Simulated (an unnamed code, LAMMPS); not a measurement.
# Settings and their price: glassy 62GeO2-38BaO (mol %) (76 atoms)

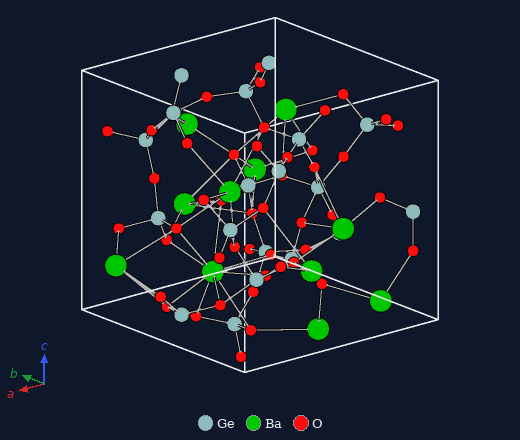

The cell (germanium teal, barium green, oxygen red). Some periodic images of atoms are drawn too.

Density of this cell: 4.67 g/cm³. The cell holds 76 atoms: 18 Ge, 11 Ba and 47 O. Its edges and angles: a = 10.830 Å, b = 10.830 Å, c = 10.830 Å, α = 90.0°, β = 90.0°, γ = 90.0°. 76 atoms (18 Ge, 11 Ba, 47 O) placed at random at 4.59 g/cm³, melted at 4000 K for 10 ps at fixed volume with the Morse and Coulomb pair potential with partial charges (Pedone, Malavasi, Menziani, Cormack and Segre, J. Phys. Chem. B 110, 11780 (2006)). Quenched from 4000 K to 300 K at 20 K/ps and fixed volume, held 10 ps at zero pressure, then minimised at fixed cell.

Geometry: as in the input.

Reference run: Kohn-Sham DFT, PBE, PAW (set soft_2), plane waves (unnamed code), cutoff 420 eV, Γ point, fixed occupations.

| Quantity | Value |
| --- | --- |
| r.m.s. force component | 1.067 eV/Å |
| pressure | 5.838 GPa |
| gap (highest filled to lowest empty level) | 2.175 eV |
| SCF cycles | 10 |
| time | 34 s on 4 threads of Arm Neoverse V1, shared host |

Variants, in no order:
A. support functions medium, spacing 0.275 Å
B. support functions medium, spacing 0.33 Å
C. support functions low

**Question.** Rank the variants by how far their forces lie from the reference's, least first.

A, C, B.

```csv
variant,"Δ force, r.m.s. (meV/Å)",share of r.m.s. force (%)
"A. support functions medium, spacing 0.275 Å",1.85,0.173
C. support functions low,5.02,0.471
"B. support functions medium, spacing 0.33 Å",43.9,4.11
```

[Logs are printed without paths, hosts, clocks, repeated set-up lines and the standing remarks that a program may print on its own settings, such as how far it seeks lower states.]

[Hosts, paths, dates, database ids (printed as entryN), source tags and the programs' standing remarks are cut or masked in the printed files.]
